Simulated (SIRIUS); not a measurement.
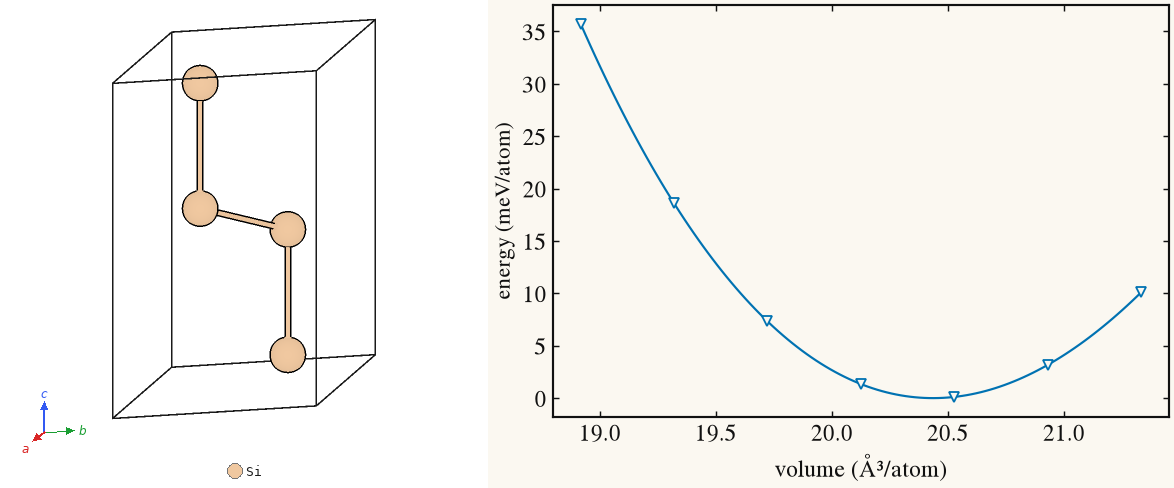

The plot gives the computed energy against volume for Si, space group P6_3/mmc (No. 194). The conventional cell is drawn beside the plot.

Cell as given: a = 3.831 Å, b = 3.831 Å, c = 6.333 Å, α = 90.00°, β = 90.00°, γ = 120.00°; 4 atoms.

Method: all-electron LAPW DFT, no spin polarisation; energies at scaled volumes of the given cell, shape and fractions fixed, counted from the fit's minimum, third-order Birch-Murnaghan fit (SIRIUS 7.12.0). Level: PBE.

- k mesh: 8×8×4
- occupations: Fermi–Dirac
- smearing width: 0.05 eV
- potentials: all electron FP LAPW
- program settings: basis apw+lo standard, gk cutoff 3.64 1/bohr, pw cutoff 20 1/bohr

> How stiff is the solid, and where is its volume at rest?

A third-order Birch–Murnaghan fit gives V0 = 20.44 Å³/atom, B0 = 88.6 GPa and B′ = 4.3.

Caveats: shape and atomic fractions are frozen while scaling, which makes layered, chain and framework solids too stiff.

Timing: the PBE equation of state behind this (4 atoms in its input) needed 14 min on one thread of Arm Neoverse V2. The host was shared, so the time is rough.
